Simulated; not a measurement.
## YbB2 (P6/mmm): heat capacity C_V against temperature, fitted and tested on a withheld row

System: YbB2 (P6/mmm), 1 Yb and 2 B in the cell. Cell as run: a = 3.197, b = 3.197, c = 3.788 Å, angles 90.0, 90.0, 120.0°, 3 atoms. From the study “Lattice dynamics of YbB2 (P6/mmm)”.

Method: DFT PBEsol, scalar-relativistic, plane waves, PAW. Settings shared by all rows: cutoff 420 eV, 15×15×12 k-mesh, 3×3×4 q-mesh, Methfessel-Paxton occupations, smearing width 0.2 eV. The program's warnings: phonon interpolation lacks quadrupole term. The phonon runs are without spin polarisation, although Yb often carries a moment. The 4f shell is treated without a U, so valence and screening may be off. Spin-orbit coupling is left out, which can matter for the heavy elements here. These are harmonic frequencies at zero temperature: anharmonic shifts, linewidths and thermal expansion are left out.

Harmonic thermodynamic functions per atom, from the density of states. Interpolated from a 3×3×4 q mesh.

Results; the value marked ? is withheld:

```csv
temperature (K),heat capacity C_V (J/mol-atom/K)
0,0.00
50,3.46
100,7.34
200,13.84
300,18.27
400,20.69
500,22.04
600,22.86
700,23.38
800,23.73
900,23.97
1000,?
```

**Question.** What heat capacity C_V should the row at temperature = 1000 K hold? Fit a suitable law to the other rows.

**Law.** At high temperature the harmonic heat capacity approaches 3R as C_V = 3R (1 − Θ²/20T²), a straight line in 1/T², with Θ the second-moment Debye temperature. Only rows above 0.85 × 3R are used. In symbols, C_V = c0 + c1 (10⁴/T²), with heat capacity C_V in J/mol-atom/K.

**Fit.** Least squares on 5 rows: the means are 0.0232314 for 10⁴/T² and 23.196 for the value; the sums about the means are Sxx = 4.8618e-4 and Sxy = -0.0339188. So c1 = Sxy/Sxx = -69.7661 and c0 = 23.196 − c1 × 0.0232314 = 24.8168.

```csv
temperature (K),10⁴/T²,computed,fit,computed − fit
500,0.04,22.04,22.026,0.014
600,0.027778,22.86,22.879,-0.019
700,0.020408,23.38,23.393,-0.013
800,0.015625,23.73,23.727,0.003
900,0.012346,23.97,23.955,0.015
```

The intercept, 24.82, stands against 3R = 24.94 J/(mol K). From the slope, Θ = √(−20 × 10⁴ c1 / c0) = 750 K. The 1/T⁴ term that the line leaves out flattens the slope, so this Θ is somewhat low.

**Prediction.** At temperature = 1000 K, 10⁴/T² = 0.01, so the law predicts 24.119 J/mol-atom/K. The computed value is 24.15 J/mol-atom/K, 0.031 above the prediction (0.1 % of it). The row lies beyond the fitted rows, so this is an extrapolation. The miss is 2.3 times the rms residual of the fit, 0.014.

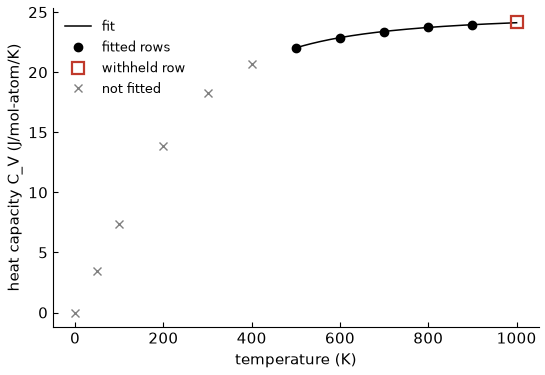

The rows, the fitted law and the withheld row.

Measured cost: 3.3 min on 8 threads of Intel Xeon Platinum 8488C (Sapphire Rapids), shared host (DFPT phonons, PBEsol, YbB2, 3 atoms, k-mesh 15×15×12, cutoff 420 eV, q-mesh 3×3×4).

[Logs are printed without paths, hosts, clocks, repeated set-up lines and the standing remarks that a program may print on its own settings, such as how far it seeks lower states.]

[Hosts, paths, dates, database ids (printed as entryN), source tags and the programs' standing remarks are cut or masked in the printed files.]
